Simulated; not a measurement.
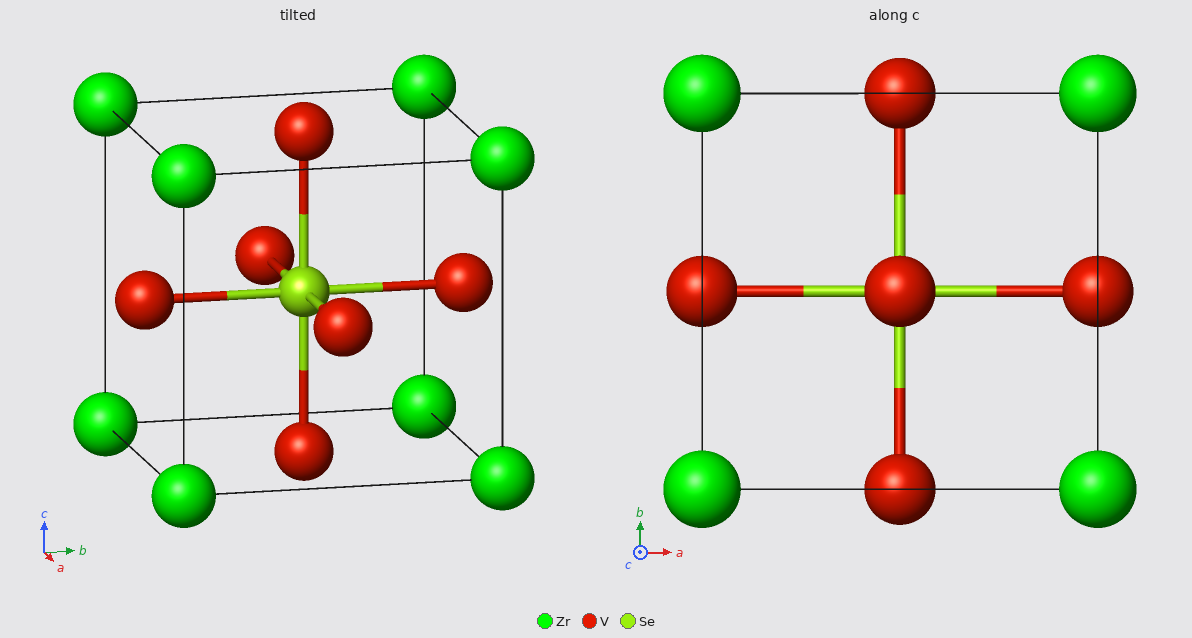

View slightly off an axis and along the c axis, drawn as a ball-and-stick model. The edges of the conventional unit cell are marked. Cell: a = 4.50 Å, b = 4.50 Å, c = 4.50 Å, α = 90.00°, β = 90.00°, γ = 90.00°.

The starting point was a structure type filled with these elements by a generator (whether the compound takes this form wasn't checked). Earlier steps of the study, as a rule a relaxation of our own, may have changed the cell and positions, so they can lie some per cent off the listed ones. It was run through an electronic-structure code as a DFT input.

> What structure is drawn here?

The material is ZrV3Se. The structure has Pm-3m (No. 221) symmetry and a primitive cubic lattice. Prototype: cubic antiperovskite. Atoms per cell: 5 (1 Zr, 3 V, 1 Se). Each V is bonded to two Se in a linear arrangement at about 2.2 Å. Each Se has six V in an octahedral arrangement at about 2.2 Å. Not all metal-metal contacts are counted. The bonds build a three-dimensional framework; Zr atoms get no bond from the drawing's distance rule.

Setup: DFT PBE, scalar-relativistic, plane waves, PAW; a cutoff energy of 420 eV, Brillouin-zone sampling on an 8×8×8 mesh, Gaussian smearing of 0.1 eV, no spin polarisation.

> Metal or not?

A metal: bands cross the Fermi level.

> How are the electrons shared out in a Bader analysis?

Zr +0.95 e; V +0.31 e; Se -1.87 e.

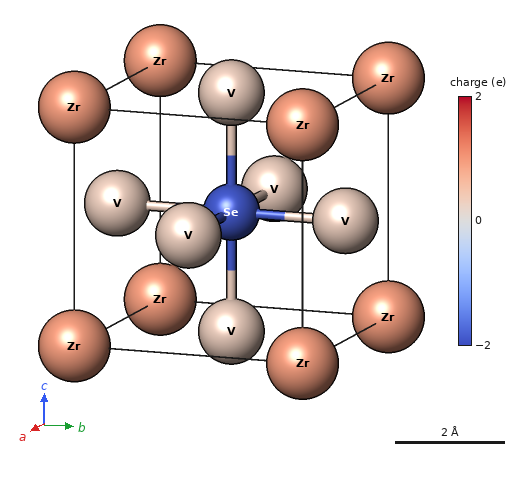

The atoms coloured by those charges. The run's cell of 5 atoms is drawn.

> Is this an equilibrium geometry for the method given?

Yes. All forces vanish to within 0.01 eV/Å. The pressure is 0.0 GPa, close to zero.

The PBE single point behind this (5 atoms in its input) took 64 s of wall time on one thread of Arm Neoverse V2, with a peak memory of 0.48 GiB. Launch command: `dft run input.yaml --threads 1 --pin off --max-ram 2560MiB --backend cpu --events-out ev --progress --plain --runs-dir out`. The host was shared with other jobs. The program was a development build.
